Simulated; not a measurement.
# Electron bands of CrSe₂ by spin

A single layer of CrSe₂ with a hexagonal cell, 2.9 Å from its lowest to its highest nuclei; a = 3.528 Å in the plane. Computed with PBE (a plane-wave cutoff of 420 eV and 18 × 18 × 1 k-points). The cell of 3 atoms carries a moment of 2.16 μB. Zero is the Fermi level, the same for both spins.

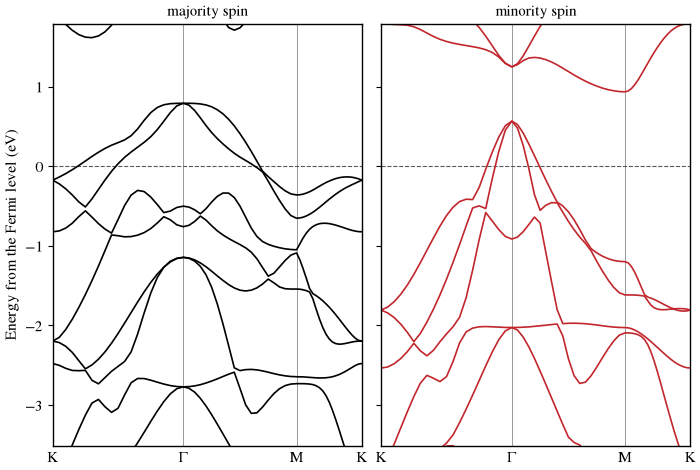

Two majority bands cross the Fermi level. Two minority bands cross the Fermi level. The bands are those of this one magnetic state; whether another order of the moments lies lower isn't tested here. Spin–orbit coupling isn't included.

Run time: 20 s on 4 threads of Arm Neoverse V1, shared host (SCF, bands and DOS, PBE, spin-polarised, CrSe2, 3 atoms, k-mesh 18×18×1, cutoff 420 eV).
